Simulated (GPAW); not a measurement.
## How PbI2 absorbs and reflects light

Wanted: where PbI2 starts to absorb, how strongly, and its refractive index.

Program: GPAW 26.7.0. Level of theory: DFT, PBE, plane-wave PAW (GPAW data sets), scalar-relativistic, RPA, optical limit. Results are calculated unless marked as measured.

## Step 1: The starting structure

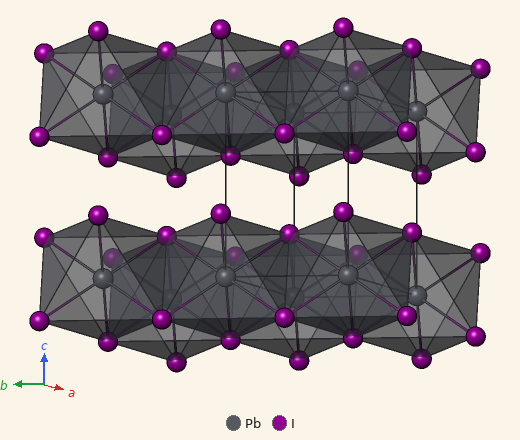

Start, viewed from a free direction; lead dark grey, iodine purple. 1×2×1 cells are drawn. Some periodic images of atoms are drawn too.

As a file:

```xyz
3
Lattice="4.5550 0.0000 0.0000 -2.2775 3.9447 0.0000 0.0000 0.0000 6.9770" Properties=species:S:1:pos:R:3 pbc="T T T"
Pb    0.0000    0.0000    0.0000
I     2.2775    1.3149    5.1281
I     0.0000    2.6298    1.8489
```

## Step 2: Dielectric function, RPA

Local fields let the induced charge screen the field inside the cell, which as a rule lowers ε, most along directions where the density is uneven.

The input, df.py:

```python
from gpaw.response.df import DielectricFunction

df = DielectricFunction('full.gpw', frequencies={'type': 'nonlinear', 'domega0': 0.03, 'omega2': 8},
                        ecut=50,
                        eta=0.15,
                        nbands=103,
                        txt='df.txt')
for direction in ['x', 'z']:
    df.get_dielectric_function(xc='RPA', direction=direction, filename=f'df_{direction}.csv')
```

Started as:

```console
OMP_NUM_THREADS=1 python df.py
```

Numbers of over 12 decimals in the logs are rounded to 6 here.

The program printed:

```text
Using integrator: PointIntegrator
NonLinearFrequencyDescriptor(from 0.000 to 59.990 eV, 488 points)
Nonperiodic BCs:  [False False False]
Using integrator: PointIntegrator
NonLinearFrequencyDescriptor(from 0.000 to 59.990 eV, 488 points)
Nonperiodic BCs:  [False False False]

Calculating chi0 body with:
    Ground state adapter containing:
    Number of spins: 1
    Number of kpoints: 405
    Number of irreducible kpoints: 50
    Number of completely occupied states: 14
    Number of partially occupied states: 14

    Linear response parametrization:
    q_c: [0.0, 0.0, 0.0]
    Number of frequency points: 488
    Planewave cutoff: 50.0
    Number of bands: 103
    Number of planewaves: 99
    Broadening (eta): 0.15

Integrating chi0 body.

Symmetries of q_c:
    Direct symmetries (Uq -> q): 12
    Indirect symmetries (TUq -> q): 0
In total 12 allowed symmetries.

50 groups of equivalent kpoints. 87.654321% reduction.

Integral kind: spectral function

Calculating chi0 optical extensions with:
    Ground state adapter containing:
    Number of spins: 1
    Number of kpoints: 405
    Number of irreducible kpoints: 50
    Number of completely occupied states: 14
    Number of partially occupied states: 14

    Linear response parametrization:
    Number of frequency points: 488
    Planewave cutoff: 50.0
    Number of bands: 103
    Number of planewaves: 99
    Broadening (eta): 0.15
Integrating chi0 head and wings.

Symmetries of q_c:
    Direct symmetries (Uq -> q): 12
    Indirect symmetries (TUq -> q): 0
In total 12 allowed symmetries.

50 groups of equivalent kpoints. 87.654321% reduction.

Integral kind: spectral function wings
```

Wall time 59 s (1 thread of Arm Neoverse V1, shared host); peak memory 0.49 GiB.

Numbers from this step:

| Quantity | Value |
| --- | --- |
| electronic dielectric constant ε∞, mean over x, y and z (by symmetry where fewer were run) | 5.713 |
| main peak of Im epsilon, first axis | 4.226 eV |

The Im ε has structure finer than the step of the table below, so its rows give means over 1 eV, whole bins alone (the curve runs from 0 to 14.0 eV). Peaks (eV: height): E ∥ x 4.2: 13.8; E ∥ z 4.9: 5.60, 6.4: 6.86, 8.0: 3.71.

Values under the direct gap are tails of Lorentzian lines. Im ε against photon energy; means over each step:

| photon energy (eV) | E ∥ x | E ∥ z |
| --- | --- | --- |
| 1 | 0.100 | 0.0458 |
| 2 | 0.381 | 0.186 |
| 3 | 4.36 | 1.20 |
| 4 | 12.5 | 4.48 |
| 5 | 6.81 | 4.94 |
| 6 | 2.36 | 4.91 |
| 7 | 1.64 | 4.00 |
| 8 | 2.61 | 3.20 |
| 9 | 1.98 | 2.82 |
| 10 | 1.63 | 2.14 |
| 11 | 1.52 | 1.73 |
| 12 | 1.56 | 1.54 |
| 13 | 0.868 | 0.980 |

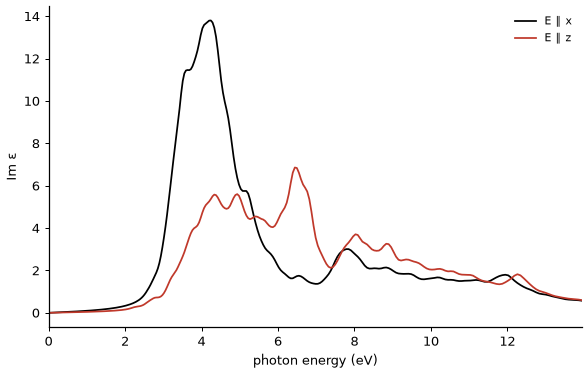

Im ε against photon energy.

Re ε against photon energy:

| photon energy (eV) | E ∥ x | E ∥ z |
| --- | --- | --- |
| 0 | 6.26 | 4.61 |
| 1 | 6.56 | 4.75 |
| 2 | 7.79 | 5.30 |
| 3 | 12.3 | 6.68 |
| 4 | 5.66 | 6.52 |
| 5 | -2.87 | 2.93 |
| 6 | -1.64 | 3.18 |
| 7 | 0.475 | -1.21 |
| 8 | 0.107 | 0.889 |
| 9 | 0.00987 | -0.313 |
| 10 | 0.244 | -0.116 |
| 11 | 0.257 | -0.180 |
| 12 | -0.122 | 0.132 |
| 13 | -0.187 | -0.409 |

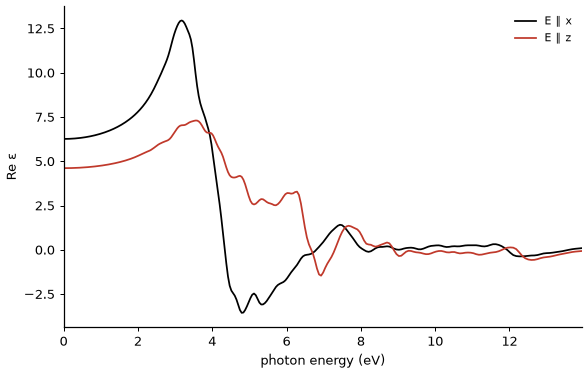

Re ε against photon energy.

Table of refractive index n and extinction k by photon energy:

| photon energy (eV) | n, E ∥ x | k, E ∥ x | n, E ∥ z | k, E ∥ z |
| --- | --- | --- | --- | --- |
| 0 | 2.50 | 0 | 2.15 | 0 |
| 2 | 2.79 | 0.0591 | 2.30 | 0.0336 |
| 4 | 3.17 | 2.09 | 2.69 | 0.854 |
| 6 | 0.745 | 1.48 | 2.07 | 1.06 |
| 8 | 1.20 | 1.16 | 1.53 | 1.20 |
| 10 | 0.970 | 0.835 | 0.982 | 1.04 |
| 12 | 0.911 | 0.976 | 0.905 | 0.829 |

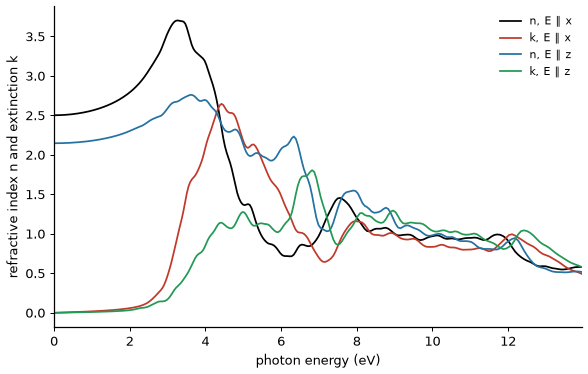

Refractive index n and extinction k against photon energy.

The Im ε, E ∥ x has structure finer than the step of the table below, so its rows give means over 1 eV, whole bins alone (the curve runs from 0 to 14.0 eV). Peaks (eV: height): without local fields 4.1: 16.5, 7.6: 4.99; with local fields 4.2: 13.8.

Values under the direct gap are tails of Lorentzian lines. The Im ε, E ∥ x by photon energy; means over each step:

| photon energy (eV) | without local fields | with local fields |
| --- | --- | --- |
| 1 | 0.123 | 0.100 |
| 2 | 0.470 | 0.381 |
| 3 | 5.68 | 4.36 |
| 4 | 15.1 | 12.5 |
| 5 | 6.65 | 6.81 |
| 6 | 2.49 | 2.36 |
| 7 | 2.69 | 1.64 |
| 8 | 3.96 | 2.61 |
| 9 | 2.77 | 1.98 |
| 10 | 2.40 | 1.63 |
| 11 | 2.14 | 1.52 |
| 12 | 1.31 | 1.56 |
| 13 | 0.762 | 0.868 |

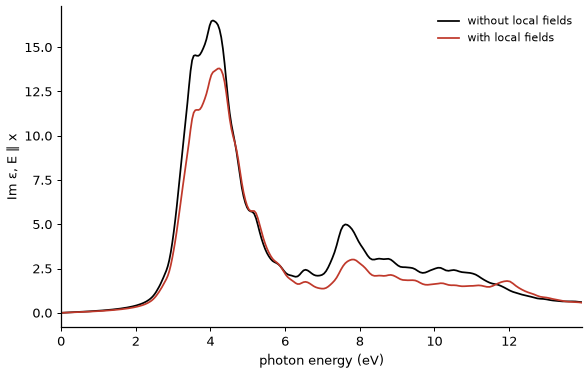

Im ε, E ∥ x, plotted against photon energy.

The reflectivity at normal incidence has structure finer than the step of the table below, so its rows give means over 1 eV, whole bins alone (the curve runs from 0 to 14.0 eV). Peaks (eV: height): E ∥ x 4.8: 50.3, 8.1: 22.9, 12.8: 25.4; E ∥ z 4.3: 25.9, 6.9: 38.1, 9.0: 26.7, 12.8: 30.6.

Table of reflectivity at normal incidence by photon energy; means over each step:

| photon energy (eV) | E ∥ x (%) | E ∥ z (%) |
| --- | --- | --- |
| 1 | 19.3 | 13.8 |
| 2 | 22.6 | 15.7 |
| 3 | 32.1 | 19.9 |
| 4 | 42.4 | 24.7 |
| 5 | 48.3 | 23.6 |
| 6 | 39.7 | 23.6 |
| 7 | 14.5 | 29.5 |
| 8 | 20.1 | 20.4 |
| 9 | 18.7 | 23.5 |
| 10 | 16.3 | 22.3 |
| 11 | 14.9 | 22.0 |
| 12 | 20.3 | 19.9 |
| 13 | 23.3 | 28.8 |

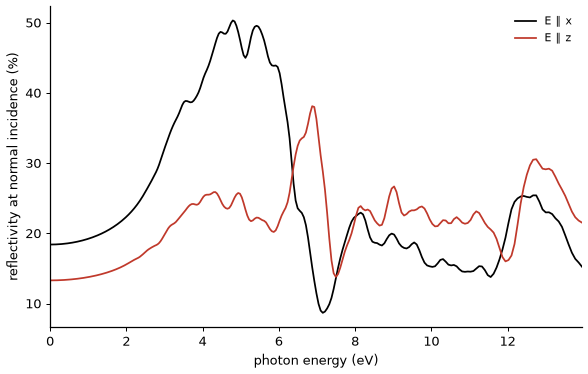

Reflectivity at normal incidence against photon energy.

From ε follow the optical constants at some laser and lamp lines:

| wavelength (nm) | n x | k x | R (%) x | 1/α x | n z | k z | R (%) z | 1/α z |
| --- | --- | --- | --- | --- | --- | --- | --- | --- |
| 1550 | 2.54 | 0.014 | 18.9 | 8.6 µm | 2.17 | 0.008 | 13.6 | 16 µm |
| 800 | 2.66 | 0.035 | 20.5 | 1.8 µm | 2.23 | 0.019 | 14.5 | 3.4 µm |
| 633 | 2.78 | 0.056 | 22.1 | 897 nm | 2.29 | 0.031 | 15.4 | 1.6 µm |
| 405 | 3.60 | 0.570 | 33.0 | 57 nm | 2.63 | 0.204 | 20.4 | 158 nm |
| 365 | 3.69 | 1.240 | 37.3 | 23 nm | 2.72 | 0.407 | 22.2 | 71 nm |
| 308 | 3.14 | 2.141 | 42.2 | 11 nm | 2.69 | 0.882 | 25.2 | 28 nm |
| 248 | 1.37 | 2.179 | 47.1 | 9.1 nm | 2.14 | 1.275 | 25.4 | 15 nm |

Below the direct gap, k and the depth come from the tails of the Lorentzian lines, not from transitions.

At 1064 nm the birefringence n(z) − n(x) is -0.392: the crystal is uniaxial negative at this level.

## Step 3: Summary of results

```
electronic dielectric constant ε∞, mean over x, y and z (by symmetry where fewer were run) (RPA) : 5.71
main peak of Im epsilon, first axis                                                              : 4.23 eV
```

**Reading.** At this level (PBE, RPA) PbI2 has a mean ε∞ = 5.71 and n = 2.54 at 1550 nm (E ∥ x), and Im ε peaks at 4.2 eV (E ∥ x). Local fields change the static value along x from 7.27 to 6.26 (-14 %). Distinct maxima of Im ε, read by a parabola through the highest points, lie at 4.23 eV (14) and 7.82 eV (3.0) for E ∥ x. The static values by axis are 6.26 (x), 4.61 (z). At 1064 nm the birefringence n(z) − n(x) is -0.392: the crystal is uniaxial negative at this level. Excitons and phonon-assisted transitions are missing; PBE gaps are as a rule too small, which pulls the onset down and ε∞ up, while the missing spin-orbit coupling works the other way with such heavy atoms. Spin-orbit coupling is left out although heavy atoms are present. The sum runs over mesh points, so small or evenly spaced maxima can still be ripples of the mesh.

[Machine, clock and banner lines and Python warnings are left out of the logs.]

[Logs are printed without paths, hosts, clocks, repeated set-up lines and the standing remarks that a program may print on its own settings, such as how far it seeks lower states.]

[Hosts, paths, dates, database ids (printed as entryN), source tags and the programs' standing remarks are cut or masked in the printed files.]
